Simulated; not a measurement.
# Electron bands of Rb₂PdC₂

Rb₂PdC₂ in the trigonal space group P3̄m1; a = 5.358 Å and c = 5.289 Å. The bands below were computed with LDA and spin–orbit coupling (a plane-wave cutoff of 420 eV and 6 × 6 × 4 k-points). Dots are the computed points. Zero is the top of the valence band.

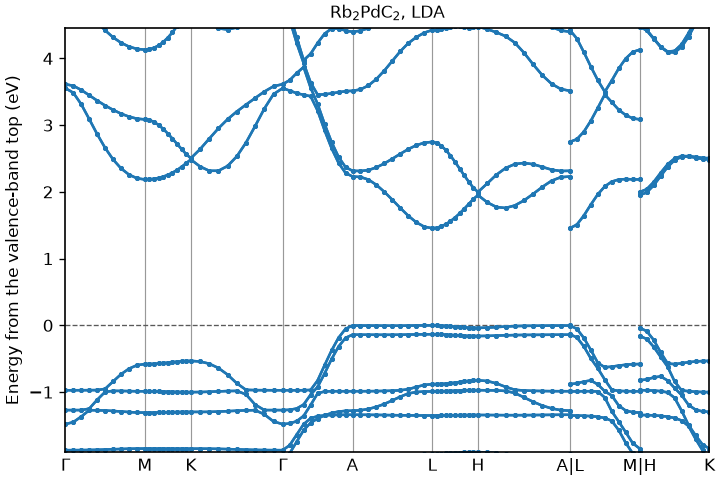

Both band edges lie at L on this path. The gap is 1.46 eV and direct on this path, to within 0.01 eV. Gaps from LDA tend to fall short of measured ones, often by a third or more.

Cost of the run (SCF and bands, LDA, spin-orbit, Rb2PdC2, 5 atoms, k-mesh 6×6×4, cutoff 420 eV): 31 s of wall time on 4 threads of Arm Neoverse V2, shared host.
